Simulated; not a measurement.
# Charge state 0 of P_Bi in BiPO4 (P2_1/m)

How does the lattice of BiPO4 (P2_1/m) respond to P_Bi at charge 0, and which states lie at the filling edge? The model is a cell of 72 host atoms with 1 Bi taken out and 1 P put in.

Calculated with an electronic-structure code; plane-wave PAW DFT, PBEsol; relaxation and single points of a defect supercell.

## (1) Starting point

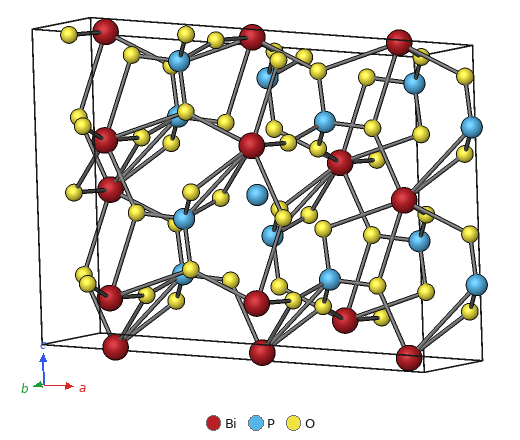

Start, viewed slightly off an axis; bismuth red, phosphorus blue, oxygen yellow. Some periodic images of atoms are drawn too.

The cell holds 72 atoms: 11 Bi, 13 P and 48 O. Its edges and angles: a = 11.875 Å, b = 8.609 Å, c = 9.460 Å, α = 87.0°, β = 94.4°, γ = 85.9°. It derives from BiPO4 (space group P2_1/m). Nearest the centre at fractional (0.705, 0.545, 0.433): P6 at 0.00 Å, O18 at 2.37 Å, O57 at 2.39 Å, O60 at 2.39 Å, O15 at 2.41 Å, O26 at 2.41 Å, O71 at 2.42 Å, O35 at 2.68 Å.

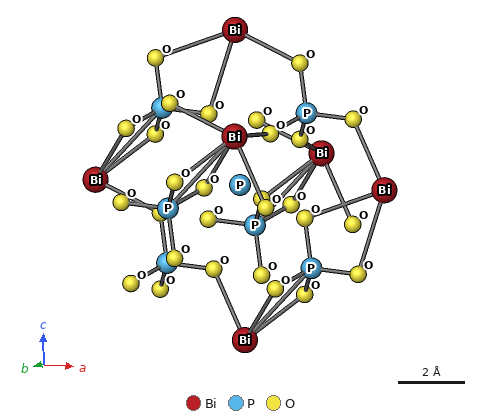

The atoms within 5 Å of the centre.

Screening for the image-charge correction: ε∞ = (4.41, 4.08, 4.45), ε0 = principal values (15.83, 29.24, 75.95), from a response run on this crystal (DFPT, PBEsol) at that run's own cell.

The cell's shortest repeat is 8.6 Å.

## (2) Relaxing the atoms, PBEsol

Each atom starts 0.05 Å or so off its site in a random direction. Forces are taken at one point at (¼, ¼, ¼).

q0.relax/input.yaml reads:

```yaml
crystal:
  lattice:
    - [9.44390694, 7.19842271, -0.04803757]
    - [-4.72195347, 7.19842271, 0.02401879]
    - [-0.85945361, 0.0, 9.42134365]
  atoms:
    - { symbol: Bi, position: [0.29538225, 0.45461775, 0.06678718] }
    - { symbol: Bi, position: [0.62871558, 0.12128442, 0.06678718] }
    - { symbol: Bi, position: [0.96204891, 0.78795109, 0.06678718] }
    - { symbol: Bi, position: [0.03795109, 0.21204891, 0.43321282] }
    - { symbol: Bi, position: [0.37128442, 0.87871558, 0.43321282] }
    - { symbol: P, position: [0.70461775, 0.54538225, 0.43321282] }
    - { symbol: P, position: [0.13639872, 0.61360128, 0.32707914] }
    - { symbol: P, position: [0.46973205, 0.28026795, 0.32707914] }
    - { symbol: P, position: [0.80306538, 0.94693462, 0.32707914] }
    - { symbol: P, position: [0.19693462, 0.05306538, 0.17292086] }
    - { symbol: P, position: [0.53026795, 0.71973205, 0.17292086] }
    - { symbol: P, position: [0.86360128, 0.38639872, 0.17292086] }
    - { symbol: O, position: [0.1315654, 0.45024446, 0.40500711] }
    - { symbol: O, position: [0.46489873, 0.11691113, 0.40500711] }
    - { symbol: O, position: [0.79823207, 0.7835778, 0.40500711] }
    - { symbol: O, position: [0.18534699, 0.06465301, 0.33344211] }
    - { symbol: O, position: [0.51868032, 0.73131968, 0.33344211] }
    - { symbol: O, position: [0.85201366, 0.39798634, 0.33344211] }
    - { symbol: O, position: [0.08964118, 0.99216869, 0.09499289] }
    - { symbol: O, position: [0.42297451, 0.65883536, 0.09499289] }
    - { symbol: O, position: [0.75630784, 0.32550202, 0.09499289] }
    - { symbol: O, position: [0.20176793, 0.2164222, 0.09499289] }
    - { symbol: O, position: [0.53510127, 0.88308887, 0.09499289] }
    - { symbol: O, position: [0.8684346, 0.54975554, 0.09499289] }
    - { symbol: O, position: [0.24369216, 0.67449798, 0.40500711] }
    - { symbol: O, position: [0.57702549, 0.34116464, 0.40500711] }
    - { symbol: O, position: [0.91035882, 0.00783131, 0.40500711] }
    - { symbol: O, position: [0.14798634, 0.60201366, 0.16655789] }
    - { symbol: O, position: [0.48131968, 0.26868032, 0.16655789] }
    - { symbol: O, position: [0.81465301, 0.93534699, 0.16655789] }
    - { symbol: O, position: [0.02889477, 0.72110523, 0.34119355] }
    - { symbol: O, position: [0.3622281, 0.3877719, 0.34119355] }
    - { symbol: O, position: [0.69556144, 0.05443856, 0.34119355] }
    - { symbol: O, position: [0.30443856, 0.94556144, 0.15880645] }
    - { symbol: O, position: [0.6377719, 0.6122281, 0.15880645] }
    - { symbol: O, position: [0.97110523, 0.27889477, 0.15880645] }
    - { symbol: Bi, position: [0.29538225, 0.45461775, 0.56678718] }
    - { symbol: Bi, position: [0.62871558, 0.12128442, 0.56678718] }
    - { symbol: Bi, position: [0.96204891, 0.78795109, 0.56678718] }
    - { symbol: Bi, position: [0.03795109, 0.21204891, 0.93321282] }
    - { symbol: Bi, position: [0.37128442, 0.87871558, 0.93321282] }
    - { symbol: Bi, position: [0.70461775, 0.54538225, 0.93321282] }
    - { symbol: P, position: [0.13639872, 0.61360128, 0.82707914] }
    - { symbol: P, position: [0.46973205, 0.28026795, 0.82707914] }
    - { symbol: P, position: [0.80306538, 0.94693462, 0.82707914] }
    - { symbol: P, position: [0.19693462, 0.05306538, 0.67292086] }
    - { symbol: P, position: [0.53026795, 0.71973205, 0.67292086] }
    - { symbol: P, position: [0.86360128, 0.38639872, 0.67292086] }
    - { symbol: O, position: [0.1315654, 0.45024446, 0.90500711] }
    - { symbol: O, position: [0.46489873, 0.11691113, 0.90500711] }
    - { symbol: O, position: [0.79823207, 0.7835778, 0.90500711] }
    - { symbol: O, position: [0.18534699, 0.06465301, 0.83344211] }
    - { symbol: O, position: [0.51868032, 0.73131968, 0.83344211] }
    - { symbol: O, position: [0.85201366, 0.39798634, 0.83344211] }
    - { symbol: O, position: [0.08964118, 0.99216869, 0.59499289] }
    - { symbol: O, position: [0.42297451, 0.65883536, 0.59499289] }
    - { symbol: O, position: [0.75630784, 0.32550202, 0.59499289] }
    - { symbol: O, position: [0.20176793, 0.2164222, 0.59499289] }
    - { symbol: O, position: [0.53510127, 0.88308887, 0.59499289] }
    - { symbol: O, position: [0.8684346, 0.54975554, 0.59499289] }
    - { symbol: O, position: [0.24369216, 0.67449798, 0.90500711] }
    - { symbol: O, position: [0.57702549, 0.34116464, 0.90500711] }
    - { symbol: O, position: [0.91035882, 0.00783131, 0.90500711] }
    - { symbol: O, position: [0.14798634, 0.60201366, 0.66655789] }
    - { symbol: O, position: [0.48131968, 0.26868032, 0.66655789] }
    - { symbol: O, position: [0.81465301, 0.93534699, 0.66655789] }
    - { symbol: O, position: [0.02889477, 0.72110523, 0.84119355] }
    - { symbol: O, position: [0.3622281, 0.3877719, 0.84119355] }
    - { symbol: O, position: [0.69556144, 0.05443856, 0.84119355] }
    - { symbol: O, position: [0.30443856, 0.94556144, 0.65880645] }
    - { symbol: O, position: [0.6377719, 0.6122281, 0.65880645] }
    - { symbol: O, position: [0.97110523, 0.27889477, 0.65880645] }
  host:
    repeats: [1, 1, 2]
    atoms:
      - { symbol: Bi, position: [0.29538225, 0.45461775, 0.13357436] }
      - { symbol: Bi, position: [0.62871558, 0.12128442, 0.13357436] }
      # ... 34 more atoms of the perfect host
basis:
  ecutwfc: 420
  xc_grid: 2
hamiltonian:
  xc: pbesol
kpoints:
  mp_grid: { grid: [1, 1, 1], shift: [0.25, 0.25, 0.25] }
scf:
  occupations: { method: fixed }
  max_iter: 80
output:
  forces: true
  charged_corrections:
    epsilon: [4.41, 4.08, 4.45]
    static_epsilon: [[43.13, 0.0, -29.93], [0.0, 29.24, 0.0], [-29.93, 0.0, 48.65]]
    defect_position: [0.704618, 0.545382, 0.433213]
relax:
  f_tol: 0.02
  max_steps: 80
  random_displacement: { amplitude: 0.05, seed: 6792 }
checkpoint:
  write: "../q0.relax.run"
  compress: false
  write_wavefunctions: true
  write_every: 100000
```

Run with:

```console
$ dft run input.yaml --threads 4 --pin off --max-ram 7536MiB --backend cpu --events-out ev --progress --plain --runs-dir out
```

Numbers of over 12 decimals in the logs are rounded to 6 here.

The program printed:

```text
[... repeated set-up lines and file paths are left out, and long positions are rounded to six places ...]
Engine: dft, aarch64-unknown-linux-gnu
Pseudopotentials: kind: paw
Pseudopotential: Bi, paw, valence charge 15, recommended cutoff 420 eV (normal), Bi.paw
Pseudopotential: P, paw, valence charge 5, recommended cutoff 420 eV (normal), P.paw
Pseudopotential: O, paw, valence charge 6, recommended cutoff 420 eV (normal), O.paw
Functional definition: PBEsol
  exchange = pbesol_x
  correlation = pbesol_c
Crystal: 72 atoms, lattice volume = 960.266 Å³
Basis set: ecut = 420 eV, 18785 PW (Γ), exchange–correlation on 160×120×128 points (8 copies of the dense FFT grid, shifted against one another)
Bands: 331, of which v1, the nominal top of the filled ones, is band 259 counted from 1 (258 counted from 0)
Symmetry: 1 space group operations
k-points: 1
Non-local potential: Bi, projectors of the file, l = 0: 2, l = 1: 2, l = 2: 2, l = 3: 2
Non-local potential: P, projectors of the file, l = 0: 2, l = 1: 2, l = 2: 2
Non-local potential: O, projectors of the file, l = 0: 2, l = 1: 2, l = 2: 1
PAW form: soft (Blöchl's): semilocal exchange-correlation on the pseudo side does not see the compensation charge
PAW frozen core: Bi, regenerated for the run's functional, and the local potential with it (the file was generated under x = pbe(κ = 0.804, μ = 0.219515), c = pbe(β = 0.066725))
PAW frozen core: P, regenerated for the run's functional, and the local potential with it (the file was generated under x = pbe(κ = 0.804, μ = 0.219515), c = pbe(β = 0.066725))
PAW frozen core: O, regenerated for the run's functional, and the local potential with it (the file was generated under x = pbe(κ = 0.804, μ = 0.219515), c = pbe(β = 0.066725))
PAW one-centre angular grid: Bi, 590 points (default); XC on 64 Gauss nodes
PAW one-centre angular grid: P, 110 points (default); XC on 64 Gauss nodes
PAW one-centre angular grid: O, 110 points (default); XC on 64 Gauss nodes
Initial density: superposition of atomic densities (neutral atoms: chi_scale 0, normalization atom), corrected by the library's trained network
Initial wavefunctions: pseudopotential atomic-orbital guess
Functional: x = pbesol(κ = 0.804, μ = 0.123457), c = pbesol(β = 0.046)
SCF iter   1: F=—  HF=-171218.543865 eV  |F-HF|=—  |Δ(HF+E_count)|=         —  Δρ=1.38e-2  dr2=1.73e0  ethr=1.77e-3  ⟨swp⟩=5.0  Hψ=1128  notcnv=0  defer=69
preconditioner: auto → Resta (q_TF=auto, 2.462 Å⁻¹)  ε∞=3.4  [insulator: Δε(μ)=2.541 eV  Ē_g=17.595 eV  n_scr=244 (ndim 8)  ℏωp=27.3 eV  f_vac=0.085  ε∞_Penn≈3.4]
SCF iter   2: F=—  HF=-171218.076055 eV  |F-HF|=—  |Δ(HF+E_count)|=   4.68e-1  Δρ=2.76e-3  dr2=9.35e-2  ethr=3.34e-4  ⟨swp⟩=3.0  Hψ=493  notcnv=0  defer=70
SCF iter   3: F=—  HF=-171218.059958 eV  |F-HF|=—  |Δ(HF+E_count)|=   1.61e-2  Δρ=1.34e-3  dr2=1.85e-2  ethr=1.81e-5  ⟨swp⟩=3.0  Hψ=420  notcnv=0  defer=70
SCF iter   4: F=—  HF=-171218.058011 eV  |F-HF|=—  |Δ(HF+E_count)|=   1.95e-3  Δρ=5.66e-4  dr2=2.36e-3  ethr=3.57e-6  ⟨swp⟩=2.0  Hψ=455  notcnv=0  defer=70
SCF iter   5: F=—  HF=-171218.058129 eV  |F-HF|=—  |Δ(HF+E_count)|=   1.18e-4  Δρ=2.74e-4  dr2=7.36e-4  ethr=4.55e-7  ⟨swp⟩=2.0  Hψ=529  notcnv=0  defer=70
SCF iter   6: F=—  HF=-171218.058111 eV  |F-HF|=—  |Δ(HF+E_count)|=   1.77e-5  Δρ=8.85e-5  dr2=7.63e-5  ethr=1.42e-7  ⟨swp⟩=2.0  Hψ=444  notcnv=0  defer=70
SCF iter   7: F=—  HF=-171218.058148 eV  |F-HF|=—  |Δ(HF+E_count)|=   3.69e-5  Δρ=4.39e-5  dr2=1.77e-5  ethr=1.47e-8  ⟨swp⟩=3.0  Hψ=513  notcnv=0  defer=70
SCF iter   8: F=-171218.058154 eV  HF=-171218.058154 eV  |F-HF|=1.77e-7  |Δ(HF+E_count)|=   5.76e-6  Δρ=1.79e-5  dr2=2.82e-6  ethr=1.93e-9  ⟨swp⟩=4.0  Hψ=997  notcnv=0
SCF 1 converged in 8 iterations: F = -171218.058154 eV  dr2 = 2.82e-6
  greatest PAW one-centre occupation: 0.992 electrons in one spin orbital (limit 2), on the Bi atom at site 1 (counted from 0), in its partial waves of l = 2
relax step   1: F+E_penalty+E_count = -171218.05815372 eV  Δ(F+E_penalty+E_count) = +0.000e0 eV  max|allowed force component| = 5.000e0 eV/Å  Δτ_max = 0.0000 Å  (8 SCF iters, dr2 threshold 1.00e-5 eV, accepted)
[... the SCF cycles and remarks between the steps are left out from here to the last step ...]
relax step   2: F+E_penalty+E_count = -171220.00239152 eV  Δ(F+E_penalty+E_count) = -1.944e0 eV  max|allowed force component| = 2.959e0 eV/Å  Δτ_max = 0.1943 Å  (7 SCF iters, dr2 threshold 1.00e-4 eV, accepted)
relax step   3: F+E_penalty+E_count = -171221.22793940 eV  Δ(F+E_penalty+E_count) = -1.226e0 eV  max|allowed force component| = 1.643e0 eV/Å  Δτ_max = 0.2000 Å  (6 SCF iters, dr2 threshold 1.00e-4 eV, accepted)
relax step   4: F+E_penalty+E_count = -171221.99521120 eV  Δ(F+E_penalty+E_count) = -7.673e-1 eV  max|allowed force component| = 9.069e-1 eV/Å  Δτ_max = 0.1948 Å  (6 SCF iters, dr2 threshold 1.00e-4 eV, accepted)
relax step   5: F+E_penalty+E_count = -171222.37612713 eV  Δ(F+E_penalty+E_count) = -3.809e-1 eV  max|allowed force component| = 8.621e-1 eV/Å  Δτ_max = 0.1946 Å  (6 SCF iters, dr2 threshold 1.00e-4 eV, accepted)
relax step   6: F+E_penalty+E_count = -171222.34965273 eV  Δ(F+E_penalty+E_count) = +2.647e-2 eV  max|allowed force component| = 1.577e0 eV/Å  Δτ_max = 0.2000 Å  (7 SCF iters, dr2 threshold 1.00e-4 eV, rejected (line search))
relax step   7: F+E_penalty+E_count = -171222.58012106 eV  Δ(F+E_penalty+E_count) = -2.040e-1 eV  max|allowed force component| = 2.379e-1 eV/Å  Δτ_max = 0.0975 Å  (10 SCF iters, accepted)
relax step   8: F+E_penalty+E_count = -171222.62968427 eV  Δ(F+E_penalty+E_count) = -4.956e-2 eV  max|allowed force component| = 1.867e-1 eV/Å  Δτ_max = 0.1000 Å  (7 SCF iters, dr2 threshold 4.31e-6 eV, accepted)
relax step   9: F+E_penalty+E_count = -171222.63992622 eV  Δ(F+E_penalty+E_count) = -1.024e-2 eV  max|allowed force component| = 1.918e-1 eV/Å  Δτ_max = 0.0405 Å  (7 SCF iters, dr2 threshold 2.66e-6 eV, accepted)
relax step  10: F+E_penalty+E_count = -171222.64551273 eV  Δ(F+E_penalty+E_count) = -5.587e-3 eV  max|allowed force component| = 8.897e-2 eV/Å  Δτ_max = 0.0278 Å  (5 SCF iters, dr2 threshold 2.27e-5 eV, accepted)
relax step  11: F+E_penalty+E_count = -171222.65171627 eV  Δ(F+E_penalty+E_count) = -6.204e-3 eV  max|allowed force component| = 3.709e-2 eV/Å  Δτ_max = 0.0373 Å  (7 SCF iters, dr2 threshold 1.70e-6 eV, accepted)
SCF iter   1: F=—  HF=-171222.653512 eV  |F-HF|=—  |Δ(HF+E_count)|=         —  Δρ=1.07e-3  dr2=4.38e-3  ethr=8.21e-6  ⟨swp⟩=6.0  Hψ=693  notcnv=0  defer=70
SCF iter   2: F=—  HF=-171222.652782 eV  |F-HF|=—  |Δ(HF+E_count)|=   7.30e-4  Δρ=5.52e-4  dr2=1.18e-3  ethr=8.46e-7  ⟨swp⟩=2.0  Hψ=501  notcnv=0  defer=70
SCF iter   3: F=—  HF=-171222.652590 eV  |F-HF|=—  |Δ(HF+E_count)|=   1.92e-4  Δρ=1.16e-4  dr2=9.47e-5  ethr=2.27e-7  ⟨swp⟩=2.0  Hψ=422  notcnv=0  defer=70
SCF iter   4: F=—  HF=-171222.652847 eV  |F-HF|=—  |Δ(HF+E_count)|=   2.57e-4  Δρ=5.33e-5  dr2=2.14e-5  ethr=1.83e-8  ⟨swp⟩=2.0  Hψ=469  notcnv=0  defer=70
SCF iter   5: F=—  HF=-171222.652845 eV  |F-HF|=—  |Δ(HF+E_count)|=   2.17e-6  Δρ=1.25e-5  dr2=1.44e-6  ethr=4.13e-9  ⟨swp⟩=3.0  Hψ=459  notcnv=0  defer=70
SCF iter   6: F=—  HF=-171222.652846 eV  |F-HF|=—  |Δ(HF+E_count)|=   8.83e-7  Δρ=8.50e-6  dr2=6.08e-7  ethr=2.78e-10  ⟨swp⟩=3.0  Hψ=540  notcnv=0  defer=70
SCF iter   7: F=-171222.652846 eV  HF=-171222.652846 eV  |F-HF|=2.44e-9  |Δ(HF+E_count)|=   4.77e-9  Δρ=2.63e-6  dr2=6.35e-8  ethr=1.93e-11  ⟨swp⟩=3.0  Hψ=1327  notcnv=0
SCF 12 converged in 7 iterations: F = -171222.652846 eV  dr2 = 6.35e-8
relax step  12: F+E_penalty+E_count = -171222.65284556 eV  Δ(F+E_penalty+E_count) = -1.129e-3 eV  max|allowed force component| = 1.669e-2 eV/Å  Δτ_max = 0.0135 Å  (7 SCF iters, accepted)
NSCF: frozen V_eff on 1 k-points
the band table was solved once a step of the walk had ended and its energy, with any forces and stress, was formed, with the checks that follow a solve (1554 applications of the Hamiltonian). They found nothing against the state; [...]
SCF converged after 7 iterations
Free energy (F): -171222.652846 eV
Harris-Foulkes:  -171222.652846 eV  (|F-HF|=2.44e-9)
Internal energy: -171222.652846 eV  (E = F + TS)
E sigma→0 (E₀):  -171222.652846 eV
Fermi energy:    6.316527 eV
--- Per-component energies (eV) ---
  E_band       = -2048.642935
  E_kinetic    = 12797.083823
  E_local      = -37278.938264  (includes V_loc(G=0)·N_el)
  E_nonlocal   = 8962.064349
  E_hartree    = 12690.924955
  E_xc         = -5989.902204
  E_vxc        = -6918.314772  (∫ρ·V_xc dr)
  E_paw        = -130129.391497  (= ΣΔE_a)
  E_vpaw       = -4992.501304  (= ΣTr[D̂ρ^β])
  E_aug_tail   = 0.113389  (compensation charges beyond the density's cutoff)
  E_ewald      = -32277.887739
  E_core_change = 3.280343  (= ΣΔE_core)
  E_smearing   = -0.000000  (= −TS)
  E_closure    = 0.000000  (closes the sum)
  Σ components = -171222.652846   (vs F -171222.652846, Δ=0.00e0)
--- Forces (eV/Å), atoms counted from 1 ---
  atom   1  Bi    -0.00167332    -0.00033997    -0.00098313
  atom   2  Bi     0.00315048     0.00024053    -0.00247830
  [... 3 atoms left out ...]
  atom   6  P     -0.00457472     0.00776496    -0.01105430
  [... 8 atoms left out ...]
  atom  15  O     -0.00310442     0.00120153    -0.00083102
  [... 1 atom left out ...]
  atom  17  O      0.00223878    -0.00044736     0.00043870
  atom  18  O      0.00075585     0.00314263     0.00071027
  [... 7 atoms left out ...]
  atom  26  O     -0.00352863     0.00404606    -0.00262158
  [... 8 atoms left out ...]
  atom  35  O     -0.00249032    -0.00207536     0.00142166
  [... 12 atoms left out ...]
  atom  48  P     -0.01047603    -0.00276683     0.00335880
  [... 8 atoms left out ...]
  atom  57  O      0.00275414    -0.00994403     0.00710709
  [... 2 atoms left out ...]
  atom  60  O      0.01372103     0.00539711    -0.00261445
  [... 10 atoms left out ...]
  atom  71  O     -0.00632603    -0.00721365     0.00438116
  [... 1 atom left out ...]
  max |Σ_I F_I| component: 5.88e-5 eV/Å
--- Band table (eV) ---
  k-point 0: bands = ["-15.8743", "-15.5419", "-15.5208", "-15.5029", [... 323 left out ...] "16.4260", "16.4739", "16.4966", "16.5456"]
--- Relaxed structure (12 steps of the walk, 11 accepted, 0 SCFs on fresh bases) ---
  F+E_penalty+E_count = -171222.65284556 eV   max|allowed force component| = 1.669e-2 eV/Å
  atoms:
    - { symbol: Bi, position: [0.295030, 0.460713, 0.070919] }
    - { symbol: Bi, position: [0.626385, 0.120939, 0.074409] }
    [... 3 atoms left out ...]
    - { symbol: P, position: [0.722068, 0.532337, 0.498803] }
    [... 8 atoms left out ...]
    - { symbol: O, position: [0.795644, 0.792327, 0.420942] }
    [... 1 atom left out ...]
    - { symbol: O, position: [0.517677, 0.731082, 0.319231] }
    - { symbol: O, position: [0.875338, 0.376519, 0.334372] }
    [... 7 atoms left out ...]
    - { symbol: O, position: [0.569071, 0.342902, 0.417168] }
    [... 8 atoms left out ...]
    - { symbol: O, position: [0.639667, 0.610247, 0.144087] }
    [... 12 atoms left out ...]
    - { symbol: P, position: [0.868617, 0.381838, 0.669361] }
    [... 8 atoms left out ...]
    - { symbol: O, position: [0.750001, 0.344872, 0.589401] }
    [... 2 atoms left out ...]
    - { symbol: O, position: [0.854799, 0.553230, 0.590887] }
    [... 10 atoms left out ...]
    - { symbol: O, position: [0.650848, 0.602860, 0.630347] }
    [... 1 atom left out ...]
```

Wall time 3.1 min (4 threads of Arm Neoverse V1, shared host); peak memory 2.1 GiB; 12 min of CPU time.

The steps of the relaxation:

| step | energy less that of the first step (eV) | largest force component (eV/Å) |
| --- | --- | --- |
| 1 | 0.0000 | 5.0000 |
| 2 | -1.9442 | 2.9588 |
| 3 | -3.1698 | 1.6425 |
| 4 | -3.9371 | 0.9069 |
| 5 | -4.3180 | 0.8621 |
| 6 | -4.2915 | 1.5768 |
| 7 | -4.5220 | 0.2379 |
| 8 | -4.5715 | 0.1867 |
| 9 | -4.5818 | 0.1918 |
| 10 | -4.5874 | 0.0890 |
| 11 | -4.5936 | 0.0371 |
| 12 | -4.5947 | 0.0167 |

Relaxation step 6 was tried and not accepted.

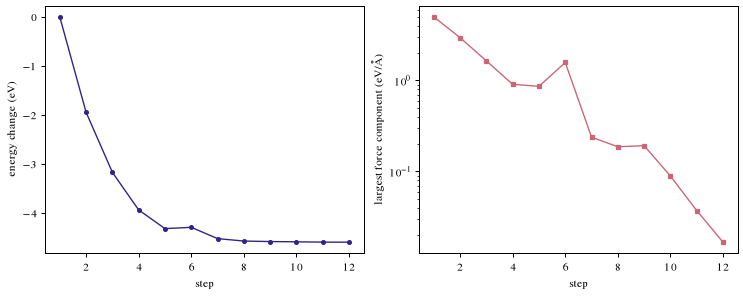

Energy and largest force along the relaxation.

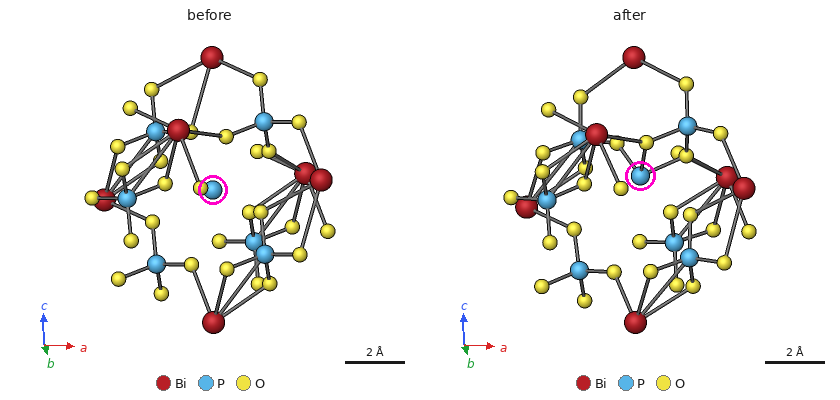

Before and after: the atoms that start within 5 Å of the centre. P6, which moves most, is ringed if it is among them.

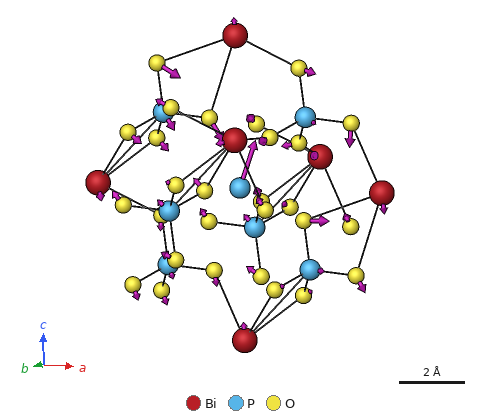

Displacements in the relaxation from the typed sites near the centre, exaggerated, the mean shift taken out; the longest in the cell stands for 0.64 Å.

The atoms that moved most (Å, from the sites as typed, ahead of the random displacement, the mean shift of all atoms taken out):

| atom | dx | dy | dz | length |
| --- | --- | --- | --- | --- |
| P6 | 0.165 | 0.028 | 0.613 | 0.635 |
| O53 | 0.307 | 0.007 | -0.168 | 0.350 |
| O71 | 0.188 | 0.023 | -0.273 | 0.332 |
| O18 | 0.316 | 0.010 | 0.003 | 0.316 |
| O72 | -0.007 | 0.004 | -0.275 | 0.275 |
| O16 | 0.211 | -0.005 | -0.099 | 0.233 |
| O34 | 0.109 | -0.007 | -0.199 | 0.227 |
| P47 | 0.127 | -0.005 | -0.173 | 0.215 |

The largest force component ends at 0.0167 eV/Å, within the tolerance of 0.02 eV/Å. The energy fell by 4.59 eV, counted from the randomly displaced start.

Neighbours of P6 at the end:

| atom | distance (Å) |
| --- | --- |
| O71 | 1.673 |
| O60 | 1.767 |
| O57 | 1.785 |
| P48 | 2.519 |
| O15 | 2.553 |
| O26 | 2.626 |
| O18 | 2.800 |
| P47 | 3.094 |

Among the atoms that came to bonding distance: O57–P6 1.78 Å (from 2.39); O60–P6 1.77 Å (from 2.39); O71–P6 1.67 Å (from 2.42).

[end of part 1 of 2]

[Logs are printed without paths, hosts, clocks, repeated set-up lines and the standing remarks that a program may print on its own settings, such as how far it seeks lower states.]

[Hosts, paths, dates, database ids (printed as entryN), source tags and the programs' standing remarks are cut or masked in the printed files.]

[A defect's name tells the site on which it was built; relaxed atoms can leave that site.]

[For some hosts the program warned that the k-mesh of the response run may be too coarse for force constants and the static dielectric constant; such warnings are not shown here.]
